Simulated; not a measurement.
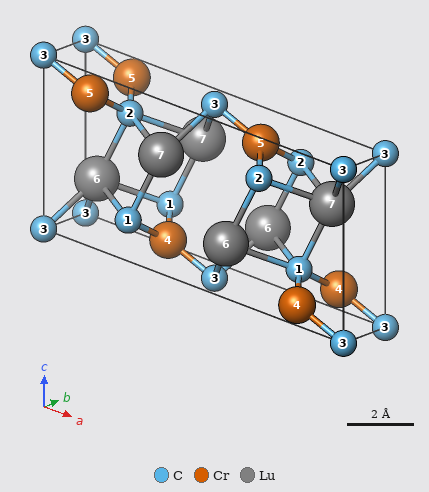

**Figure 1.** The structure (ball-and-stick view of the cell 2 times as large as that of the calculation, set on its symmetry axes, seen slightly off an axis; atoms are numbered from 1 in the order of the input). An atom can appear more than once, as a periodic image.

Run report: Lu2Cr2C3, single-point calculation

- system: Lu2Cr2C3 (C2/m, 7 atoms in the cell)
- method: DFT PBE, scalar-relativistic, plane waves, PAW, spin-polarised

The structure derives from a Materials Project entry. Figures and captions count atoms from 1; the log counts them from 0 in places.

### The program's output
```
Lu: projections on atomic orbitals take those of the free atom [Kr 4d10] 4f14 5s2 5p6 5d1 6s2, of charge +0.00 (hamiltonian.pseudopotentials.projection_atoms); the dataset's partial waves leave at most 5.1e-5 of an orbital's norm unspanned inside its sphere
Engine: dft, aarch64-unknown-linux-gnu
Pseudopotentials: kind: paw
Pseudopotential: C, paw, valence charge 4, recommended cutoff 420 eV (normal), C.paw
Pseudopotential: Cr, paw, valence charge 14, recommended cutoff 420 eV (normal), Cr.paw
Pseudopotential: Lu, paw, valence charge 25, recommended cutoff 420 eV (normal), Lu.paw
Functional definition: PBE
  parameter kappa = 0.804
  parameter beta = 0.06672455060314922
  exchange = pbe_x(kappa = kappa, mu = beta*pi^2/3)
  correlation = pbe_c(beta = beta)
Crystal: 7 atoms, lattice volume = 89.569 Å³
Basis set: ecut = 420 eV, 1759 PW (Γ), exchange–correlation on 80×80×80 points (8 copies of the dense FFT grid, shifted against one another)
Bands: 57, of which v1, the nominal top of the filled ones, is band 45 counted from 1 (44 counted from 0)
Symmetry: 4 space group operations
Space group: C2/m (ITA 12), of the structure as read, at distance tolerance 4.5e-5 Å
Magnetic group: BNS 12.58 (UNI 65), of the structure as read, at distance tolerance 4.5e-5 Å
k-points: 47 of 144
Non-local potential: C, projectors of the file, l = 0: 2, l = 1: 2, l = 2: 1
Non-local potential: Cr, projectors of the file, l = 0: 3, l = 1: 2, l = 2: 3, l = 3: 1
Non-local potential: Lu, projectors of the file, l = 0: 3, l = 1: 2, l = 2: 2, l = 3: 3
PAW form: soft (Blöchl's): semilocal exchange-correlation on the pseudo side does not see the compensation charge
PAW one-centre angular grid: C, 110 points (default); XC on 64 Gauss nodes
PAW one-centre angular grid: Cr, 590 points (default); XC on 64 Gauss nodes
PAW one-centre angular grid: Lu, 590 points (default); XC on 64 Gauss nodes
Initial density: superposition of atomic densities (chi_scale 0.1, normalization cell, long waves kept (reshape's long-wave potential 0.04 eV rms))
Starting moments: Σ|m| = 4 μB on 2 of 7 sites
Initial wavefunctions: pseudopotential atomic-orbital guess
Functional: x = pbe(κ = 0.804, μ = 0.2195149727645171), c = pbe(β = 0.06672455060314922)
SCF iter   1: F=—  HF=-36997.369220 eV  |F-HF|=—  |Δ(HF+E_count)|=         —  Δρ=2.61e-1 (↑2.61e-1 ↓1.02e-1)  dr2=1.65e2  dr2_m=6.69e0  M=0.527 μB ∫|m|=0.809 μB  β_m=0.30  ethr=3.10e-3  ⟨swp⟩=6.6  Hψ=23311  notcnv=0
preconditioner: auto → Kerker (q_TF=auto, 2.730 Å⁻¹)  [metal: Δε(μ)=0.013 eV  Ē_g=13.831 eV  σ=0.100 eV  W_gap=0.07  n_scr=36 (ndim 8)  ℏωp=32.8 eV  f_vac=0.000  D(μ)=2.68/eV (n_scr^D=16)]
spin=Collinear: Kerker preconditioning applied to the charge; magnetization (m = ρ↑ − ρ↓) channel mixes plain (no charge-response kernel on spin).
SCF iter   2: F=—  HF=-36976.271406 eV  |F-HF|=—  |Δ(HF+E_count)|=    2.11e1  Δρ=5.13e-2 (↑5.13e-2 ↓3.64e-2)  dr2=5.43e0  dr2_m=8.24e-1  M=1.571 μB ∫|m|=2.095 μB  β_m=0.30  ethr=3.10e-3  ⟨swp⟩=5.5  Hψ=16541  notcnv=0  defer=486
SCF iter   3: F=—  HF=-36975.515685 eV  |F-HF|=—  |Δ(HF+E_count)|=   7.56e-1  Δρ=3.89e-2 (↑2.29e-2 ↓3.89e-2)  dr2=9.48e-1  dr2_m=4.67e-1  M=1.407 μB ∫|m|=2.034 μB  β_m=0.30  ethr=3.10e-3  ⟨swp⟩=4.1  Hψ=9327  notcnv=0  defer=483
SCF iter   4: F=—  HF=-36975.689826 eV  |F-HF|=—  |Δ(HF+E_count)|=   1.74e-1  Δρ=4.73e-2 (↑4.73e-2 ↓9.36e-3)  dr2=2.17e0  dr2_m=5.40e-1  M=1.159 μB ∫|m|=1.686 μB  β_m=0.30  ethr=1.05e-3  ⟨swp⟩=5.0  Hψ=12407  notcnv=0  defer=482
SCF iter   5: F=—  HF=-36975.461323 eV  |F-HF|=—  |Δ(HF+E_count)|=   2.29e-1  Δρ=2.45e-2 (↑1.07e-2 ↓2.45e-2)  dr2=3.97e-1  dr2_m=2.18e-1  M=1.147 μB ∫|m|=1.747 μB  β_m=0.30  ethr=1.05e-3  ⟨swp⟩=4.5  Hψ=11479  notcnv=0  defer=484
SCF iter   6: F=—  HF=-36975.488517 eV  |F-HF|=—  |Δ(HF+E_count)|=   2.72e-2  Δρ=2.30e-2 (↑2.30e-2 ↓8.97e-3)  dr2=2.83e-1  dr2_m=1.97e-1  M=1.045 μB ∫|m|=1.569 μB  β_m=0.30  ethr=4.41e-4  ⟨swp⟩=3.2  Hψ=9926  notcnv=0  defer=479
SCF iter   7: F=—  HF=-36975.480857 eV  |F-HF|=—  |Δ(HF+E_count)|=   7.66e-3  Δρ=1.40e-2 (↑1.40e-2 ↓1.02e-2)  dr2=1.94e-2  dr2_m=1.18e-1  M=1.006 μB ∫|m|=1.511 μB  β_m=0.30  ethr=3.14e-4  ⟨swp⟩=2.2  Hψ=8035  notcnv=0  defer=479
SCF iter   8: F=—  HF=-36975.494897 eV  |F-HF|=—  |Δ(HF+E_count)|=   1.40e-2  Δρ=1.37e-2 (↑1.37e-2 ↓6.74e-3)  dr2=6.48e-2  dr2_m=8.45e-2  M=0.955 μB ∫|m|=1.428 μB  β_m=0.30  ethr=2.16e-5  ⟨swp⟩=2.6  Hψ=10563  notcnv=0  defer=472
Mixer restart at iter 8: flushing history
spin-set hold released at iteration 8 (site moments contracting): the magnetisation degrees of freedom join the quasi-Newton model from the next iteration; the mixer history was flushed
SCF iter   9: F=—  HF=-36975.499752 eV  |F-HF|=—  |Δ(HF+E_count)|=   4.86e-3  Δρ=8.36e-3 (↑7.61e-3 ↓8.36e-3)  dr2=6.41e-4  dr2_m=5.22e-2  M=0.930 μB ∫|m|=1.382 μB  β_m=0.54  ethr=2.16e-5  ⟨swp⟩=2.3  Hψ=8653  notcnv=0  defer=472
SCF iter  10: F=—  HF=-36975.515052 eV  |F-HF|=—  |Δ(HF+E_count)|=   1.53e-2  Δρ=9.33e-3 (↑9.33e-3 ↓2.85e-3)  dr2=5.16e-2  dr2_m=2.97e-2  M=0.848 μB ∫|m|=1.239 μB  β_m=0.33  ethr=7.12e-7  ⟨swp⟩=3.4  Hψ=14205  notcnv=0  defer=472
SCF iter  11: F=—  HF=-36975.519674 eV  |F-HF|=—  |Δ(HF+E_count)|=   4.62e-3  Δρ=3.50e-3 (↑2.16e-3 ↓3.50e-3)  dr2=1.97e-3  dr2_m=6.54e-3  M=0.768 μB ∫|m|=1.092 μB  β_m=0.64  ethr=7.12e-7  ⟨swp⟩=3.3  Hψ=12410  notcnv=0  defer=472
SCF iter  12: F=—  HF=-36975.525480 eV  |F-HF|=—  |Δ(HF+E_count)|=   5.81e-3  Δρ=1.31e-3 (↑6.58e-4 ↓1.31e-3)  dr2=9.18e-4  dr2_m=6.74e-4  M=0.633 μB ∫|m|=0.860 μB  β_m=0.58  ethr=7.12e-7  ⟨swp⟩=3.2  Hψ=12748  notcnv=0  defer=459
SCF iter  13: F=—  HF=-36975.526110 eV  |F-HF|=—  |Δ(HF+E_count)|=   6.30e-4  Δρ=7.09e-4 (↑7.09e-4 ↓5.61e-4)  dr2=1.70e-4  dr2_m=2.71e-4  M=0.573 μB ∫|m|=0.761 μB  β_m=0.79  ethr=7.12e-7  ⟨swp⟩=3.0  Hψ=12197  notcnv=0  defer=459
SCF iter  14: F=—  HF=-36975.526802 eV  |F-HF|=—  |Δ(HF+E_count)|=   6.92e-4  Δρ=5.72e-4 (↑5.72e-4 ↓2.49e-4)  dr2=1.68e-4  dr2_m=1.26e-4  M=0.517 μB ∫|m|=0.675 μB  β_m=0.90  ethr=1.89e-7  ⟨swp⟩=3.0  Hψ=12720  notcnv=0  defer=459
SCF iter  15: F=—  HF=-36975.527103 eV  |F-HF|=—  |Δ(HF+E_count)|=   3.02e-4  Δρ=2.48e-4 (↑2.48e-4 ↓1.75e-4)  dr2=1.54e-5  dr2_m=3.54e-5  M=0.462 μB ∫|m|=0.598 μB  β_m=0.95  ethr=1.87e-7  ⟨swp⟩=2.8  Hψ=10318  notcnv=0  defer=459
SCF iter  16: F=—  HF=-36975.527200 eV  |F-HF|=—  |Δ(HF+E_count)|=   9.71e-5  Δρ=9.56e-5 (↑8.84e-5 ↓9.56e-5)  dr2=3.54e-6  dr2_m=6.27e-6  M=0.425 μB ∫|m|=0.548 μB  β_m=0.97  ethr=1.71e-8  ⟨swp⟩=3.1  Hψ=13403  notcnv=0  defer=459
SCF iter  17: F=—  HF=-36975.527221 eV  |F-HF|=—  |Δ(HF+E_count)|=   2.04e-5  Δρ=2.34e-5 (↑2.34e-5 ↓2.24e-5)  dr2=7.17e-7  dr2_m=2.25e-7  M=0.397 μB ∫|m|=0.512 μB  β_m=0.99  ethr=3.93e-9  ⟨swp⟩=3.2  Hψ=12537  notcnv=0  defer=459
SCF iter  18: F=—  HF=-36975.527221 eV  |F-HF|=—  |Δ(HF+E_count)|=   2.31e-7  Δρ=1.50e-5 (↑9.00e-6 ↓1.50e-5)  dr2=2.75e-7  dr2_m=5.70e-8  M=0.393 μB ∫|m|=0.507 μB  β_m=0.99  ethr=7.97e-10  ⟨swp⟩=3.1  Hψ=12746  notcnv=0  defer=459
SCF iter  19: F=—  HF=-36975.527221 eV  |F-HF|=—  |Δ(HF+E_count)|=   1.11e-7  Δρ=2.16e-5 (↑2.16e-5 ↓9.74e-6)  dr2=1.05e-6  dr2_m=3.84e-8  M=0.393 μB ∫|m|=0.508 μB  β_m=0.88  ethr=3.05e-10  ⟨swp⟩=2.5  Hψ=9952  notcnv=0  defer=459
SCF iter  20: F=—  HF=-36975.527221 eV  |F-HF|=—  |Δ(HF+E_count)|=   1.39e-8  Δρ=8.81e-6 (↑8.81e-6 ↓2.67e-6)  dr2=1.07e-7  dr2_m=1.36e-8  M=0.394 μB ∫|m|=0.509 μB  β_m=0.93  ethr=3.05e-10  ⟨swp⟩=2.4  Hψ=8843  notcnv=0  defer=459
iter 21 did not close the SCF: its close was put off for a magnetic moment that had not settled (scf_convergence_deferred on its scf_iter line)
SCF iter  21: F=-36975.527221 eV  HF=-36975.527221 eV  |F-HF|=1.40e-9  |Δ(HF+E_count)|=   1.70e-8  Δρ=1.93e-6 (↑1.46e-6 ↓1.93e-6)  dr2=3.21e-9  dr2_m=1.82e-9  M=0.395 μB ∫|m|=0.510 μB  β_m=0.97  ethr=1.11e-10  ⟨swp⟩=15.9  Hψ=35955  notcnv=0
SCF iter  22: F=-36975.527221 eV  HF=-36975.527221 eV  |F-HF|=6.76e-9  |Δ(HF+E_count)|=   5.89e-9  Δρ=1.07e-6 (↑6.31e-7 ↓1.07e-6)  dr2=2.57e-9  dr2_m=1.67e-10  M=0.395 μB ∫|m|=0.511 μB  ethr=3.57e-12  ⟨swp⟩=2.5  Hψ=21350  notcnv=0
SCF 1 converged in 22 iterations: F = -36975.527221 eV  dr2 = 2.57e-9
  greatest PAW one-centre occupation: 1.000 electrons in one spin orbital (limit 2), on the Cr atom at site 4 (counted from 0), in its partial waves of l = 0
```

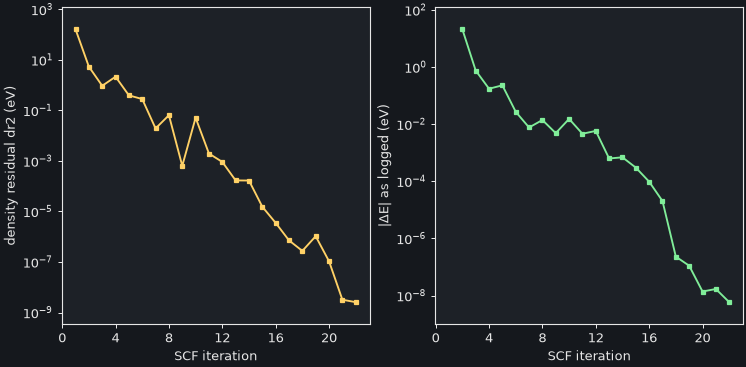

**Figure 2.** Convergence of the self-consistent field: density residual dr2 and size of the energy change against the SCF iteration. The residual falls unevenly and jumps up by a factor of two or more 4 times on the way down.

```
SCF converged after 22 iterations
Magnetization: 0.3952 μB (45.1976 up, 44.8024 down)
Absolute magnetization: 0.5111 μB (∫|ρ↑−ρ↓|, with the PAW one-centre terms)
Spin contamination: 0.0072 ħ² per cell (⟨S²⟩ above its minimum at these occupations)
Per-site moments (μB) at R_I (Å): [(-0.011220875201274114, 0.8062321805795374), (-0.011220875201274112, 0.8062321805795375), (-0.012926472708958317, 0.7811825076405958), (0.17109077452738028, 0.7811825076405962), (0.17109077452738028, 0.7811825076405958), (0.00061600341146776, 0.979756177383734), (0.0006160034114678814, 0.9797561773837342)]
Free energy (F): -36975.527221 eV
Harris-Foulkes:  -36975.527221 eV  (|F-HF|=6.76e-9)
Internal energy: -36975.504050 eV  (E = F + TS)
E sigma→0 (E₀):  -36975.515636 eV
Entropy (-TS):   -0.023171 eV (-3.310 meV/atom)
Fermi energy:    16.252760 eV
--- Per-component energies (eV) ---
  E_band       = -131.545602
  E_kinetic    = 1796.266320
  E_local      = -15681.589470  (includes V_loc(G=0)·N_el)
  E_nonlocal   = 1384.437747
  E_hartree    = 6608.777455
  E_xc         = -865.443321
  E_vxc        = -1059.134501  (∫ρ·V_xc dr)
  E_paw        = -17432.189353  (= ΣΔE_a)
  E_vpaw       = 210.913966  (= ΣTr[D̂ρ^β])
  E_aug_tail   = 0.000795  (compensation charges beyond the density's cutoff)
  E_ewald      = -12785.764224
  E_smearing   = -0.023171  (= −TS)
  E_closure    = -0.000000  (closes the sum)
  Σ components = -36975.527221   (vs F -36975.527221, Δ=0.00e0)
--- Forces (eV/Å), atoms counted from 1 ---
  atom   1  C     -0.15742643    -0.00000000    -0.01923985
  atom   2  C      0.15742643     0.00000000     0.01923985
  atom   3  C      0.00000000     0.00000000     0.00000000
  atom   4  Cr    -0.01964169    -0.00000000    -0.19420731
  atom   5  Cr     0.01964169     0.00000000     0.19420731
  atom   6  Lu     0.03631692     0.00000000     0.07982186
  atom   7  Lu    -0.03631692    -0.00000000    -0.07982186
  max |Σ_I F_I| component: 2.78e-17 eV/Å
--- Stress (GPa, compression-positive) ---
       -0.174468       0.000000      -1.030626
        0.000000      -0.661070      -0.000000
       -1.030626      -0.000000      -0.208585
  P = ⅓ Tr σ = -0.3480 GPa (-3.480 kbar)
--- Band table (eV; the first three rows and the last of 94) ---
  k-point 0 ↑: bands = ["-55.6560", "-55.6096", "-39.2124", "-39.1927", "-27.2158", "-27.1401", "-27.0856", "-26.9596", "-26.8884", "-26.7931", "-10.1355", "-10.0737", "-9.9716", "-9.7896", "-9.7890", "-9.7824", "3.8789", "5.9201", "6.5371", "10.6253", "11.4786", "11.7751", "11.8738", "11.8756", "11.9070", "11.9172", "11.9372", "11.9464", "11.9761", "11.9884", "11.9972", "12.0112", "12.0165", "12.0211", "12.0316", "12.3842", "12.4961", "12.8106", "13.0986", "13.1328", "13.3854", "14.8394", "14.9713", "15.2654", "16.2777", "16.8679", "17.1709", "17.5976", "17.8802", "17.8927", "18.5219", "19.5297", "20.2321", "20.6525", "20.9395", "21.2812", "21.4151"]
  k-point 1 ↑: bands = ["-55.6560", "-55.6096", "-39.2106", "-39.1946", "-27.2157", "-27.1400", "-27.0856", "-26.9595", "-26.8882", "-26.7932", "-10.1331", "-10.0487", "-9.9668", "-9.8306", "-9.8026", "-9.7697", "4.1644", "5.7581", "6.3676", "10.6411", "11.5834", "11.7713", "11.8388", "11.8808", "11.8809", "11.9045", "11.9371", "11.9459", "11.9749", "11.9879", "12.0009", "12.0075", "12.0341", "12.0399", "12.1020", "12.4706", "12.5303", "12.8161", "12.8320", "13.1905", "13.2920", "14.6484", "15.3805", "15.4152", "16.2383", "16.6178", "16.8216", "17.5125", "17.5433", "17.9686", "18.6407", "19.7020", "20.2022", "20.6167", "21.0478", "21.5832", "21.8590"]
  k-point 2 ↑: bands = ["-55.6560", "-55.6096", "-39.2082", "-39.1970", "-27.2156", "-27.1399", "-27.0856", "-26.9595", "-26.8879", "-26.7932", "-10.1348", "-10.0080", "-9.9414", "-9.9044", "-9.8093", "-9.7633", "4.5856", "5.5097", "6.1329", "10.7144", "11.6562", "11.6873", "11.8093", "11.8770", "11.8960", "11.9054", "11.9532", "11.9656", "11.9675", "11.9785", "11.9875", "11.9943", "12.0339", "12.0475", "12.2058", "12.4691", "12.6756", "12.6870", "12.8620", "13.1471", "13.2997", "14.4050", "15.4031", "15.9008", "16.0015", "16.3522", "16.6260", "17.4538", "17.5977", "17.7617", "18.6041", "20.0727", "20.5399", "20.7044", "21.1458", "21.2012", "22.2332"]
  k-point 46 ↓: bands = ["-55.4349", "-55.3881", "-39.2063", "-39.1986", "-26.9869", "-26.9056", "-26.8817", "-26.7533", "-26.6715", "-26.5833", "-10.1411", "-10.1340", "-9.9442", "-9.8047", "-9.7706", "-9.7670", "5.0282", "5.3204", "6.0293", "10.7725", "11.2618", "11.7004", "11.7791", "11.8583", "11.8765", "11.9068", "11.9118", "11.9801", "11.9891", "11.9900", "12.0050", "12.0107", "12.0286", "12.0318", "12.1089", "12.3888", "12.5750", "12.7824", "12.8225", "12.8583", "14.2983", "14.6130", "15.5871", "15.5951", "15.6061", "16.7965", "16.8352", "17.0130", "18.4557", "18.7184", "19.3200", "19.6250", "19.9444", "20.7720", "20.7928", "21.1486", "21.7937"]
--- Löwdin populations: 7 sites ---
  site symbol       q [e]    m [muB]
     0      C      4.6236    -0.0195
     1      C      4.6236    -0.0195
     2      C      4.6003    -0.0202
     3     Cr     13.4291     0.2230
     4     Cr     13.4291     0.2230
     5     Lu     24.5409     0.0033
     6     Lu     24.5409     0.0033
  spilling = 0.002360 (of n_electrons = 90.000000)
```

### File populations.tsv
```
# site	symbol	l	j	q_up	q_dn
# orbitals = lowdin
# n_electrons = 90.000000
# spilling = 0.002360
# projection_atom_Lu: [Kr 4d10] 4f14 5s2 5p6 5d1 6s2
0	C	0_2S	-	0.654678	0.656194
0	C	1_2P	-	1.647387	1.665346
1	C	0_2S	-	0.654678	0.656194
1	C	1_2P	-	1.647387	1.665346
2	C	0_2S	-	0.633938	0.633396
2	C	1_2P	-	1.656101	1.676822
3	Cr	0_3S	-	0.990218	0.990263
3	Cr	0_4S	-	0.209784	0.206681
3	Cr	1_3P	-	2.987969	2.988014
3	Cr	2_3D	-	2.638089	2.418110
4	Cr	0_3S	-	0.990218	0.990263
4	Cr	0_4S	-	0.209784	0.206681
4	Cr	1_3P	-	2.987969	2.988014
4	Cr	2_3D	-	2.638089	2.418110
5	Lu	0_5S	-	0.986378	0.986378
5	Lu	0_6S	-	0.212348	0.213401
5	Lu	1_5P	-	2.986946	2.987080
5	Lu	2_5D	-	1.097851	1.093387
5	Lu	3_4F	-	6.988619	6.988548
6	Lu	0_5S	-	0.986378	0.986378
6	Lu	0_6S	-	0.212348	0.213401
6	Lu	1_5P	-	2.986946	2.987080
6	Lu	2_5D	-	1.097851	1.093387
6	Lu	3_4F	-	6.988619	6.988548
```

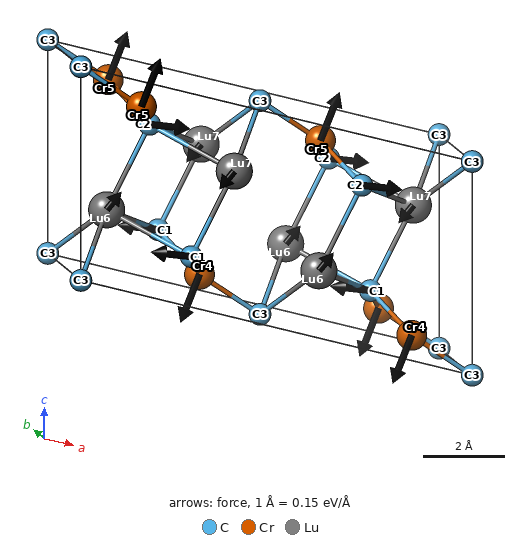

**Figure 3.** Forces on the atoms as black arrows (ball-and-stick view of the cell 2 times as large as that of the calculation, set on its symmetry axes, seen slightly off an axis; atoms are numbered from 1 in the order of the input). The largest act on Cr4, Cr5 (0.20 eV/Å); C1, C2 (0.16 eV/Å); Lu6, Lu7 (0.09 eV/Å). The geometry is not a stationary point of this energy.

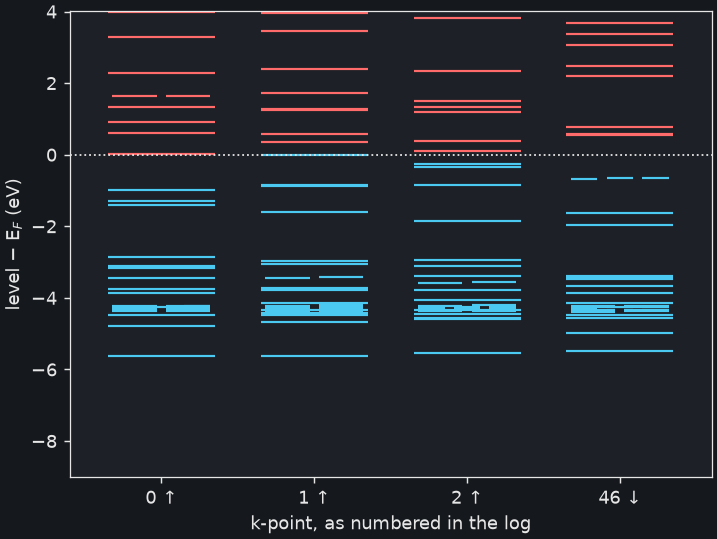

**Figure 4.** Kohn–Sham levels near the Fermi level (dotted) at the few k-points that the log prints; levels within 0.02 eV of each other stand side by side. The system is metallic on the full mesh.

The run was set up as follows.

### Input
```yaml
crystal:
  lattice:
    - [5.21081558, -1.65541351, 0.0]
    - [5.21081558, 1.65541351, 0.0]
    - [-1.52081417, 0.0, 5.19177233]
  atoms:
    - { symbol: C, position: [0.28203655, 0.28203655, 0.23625342] }
    - { symbol: C, position: [0.71796345, 0.71796345, 0.76374658] }
    - { symbol: C, position: [0.0, 0.0, 0.0] }
    - { symbol: Cr, position: [0.84536559, 0.84536559, 0.11828732], spin: 2.0 }
    - { symbol: Cr, position: [0.15463441, 0.15463441, 0.88171268], spin: 2.0 }
    - { symbol: Lu, position: [0.608099, 0.608099, 0.31501836] }
    - { symbol: Lu, position: [0.391901, 0.391901, 0.68498164] }
basis:
  ecutwfc: 420
kpoints:
  mp_grid: { grid: [6, 6, 4] }
hamiltonian:
  xc: pbe
scf:
  occupations: { method: gaussian, width: 0.1 }
  lower_state_search: "off"
output:
  forces: true
  stress: true
  eigenvalues: true
  populations: true
magnetization:
  spin_polarized: true
```

Run as:
```bash
dft run input.yaml --threads 8 --pin off --max-ram 14336MiB --backend cpu --events-out ev --progress --plain --runs-dir out
```

### Summary

- outcome: converged
- space group (tolerance 0.01 Å): C2/m (12)
- electrons treated: 90
- free energy: −36975.5272 eV
- Fermi energy: 16.253 eV
- gap on the k-point mesh: none (metallic)
- net moment of the cell: 0.40 μB
- integrated absolute moment: 0.51 μB
- pressure: −0.35 GPa
- largest force (length of the vector): 0.195 eV/Å
- hardware: 8 threads of Arm Neoverse V1, 24 GiB of memory available, shared host
- wall time: 12 s (CPU time 95 s)
- peak memory: 0.84 GiB

The electronic state found may not be the lowest one.
